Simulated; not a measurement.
# ZnGa₂O₄: crystal structure

ZnGa₂O₄, cubic, space group Fd3̄m (No. 227); a = 8.336 Å. Cell and atoms were relaxed with PBEsol.

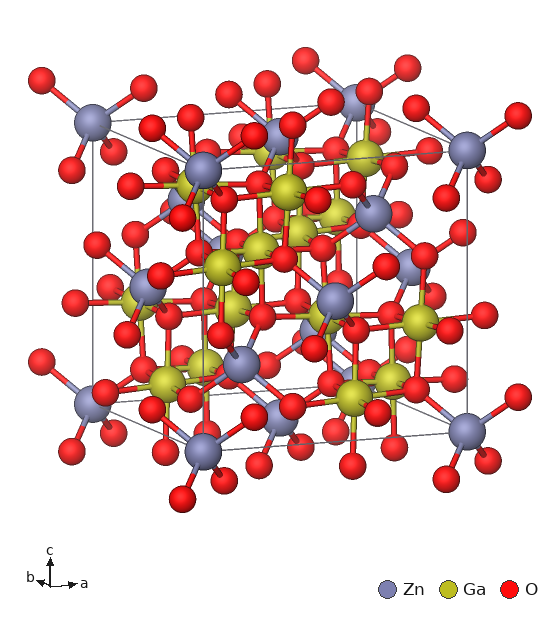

Thin lines mark the conventional cell. Atoms beyond the cell are drawn where they complete the neighbours of those inside.

## Exercises

1. By how many O atoms is Zn surrounded, and in which shape?
2. How many O atoms surround each Ga, and how are they arranged?
3. And seen from O: to which atoms is it bound?

## Answers

1. Four O, at the corners of a regular tetrahedron, 1.97 Å away.
2. Six O, at the corners of an octahedron, 1.99 Å away.
3. To three Ga and one Zn.

Run time: 29 s on 4 threads of Arm Neoverse V1, shared host (cell relaxation, PBEsol, ZnGa2O4, 14 atoms, k-mesh 4×4×4, cutoff 1142.9 eV).
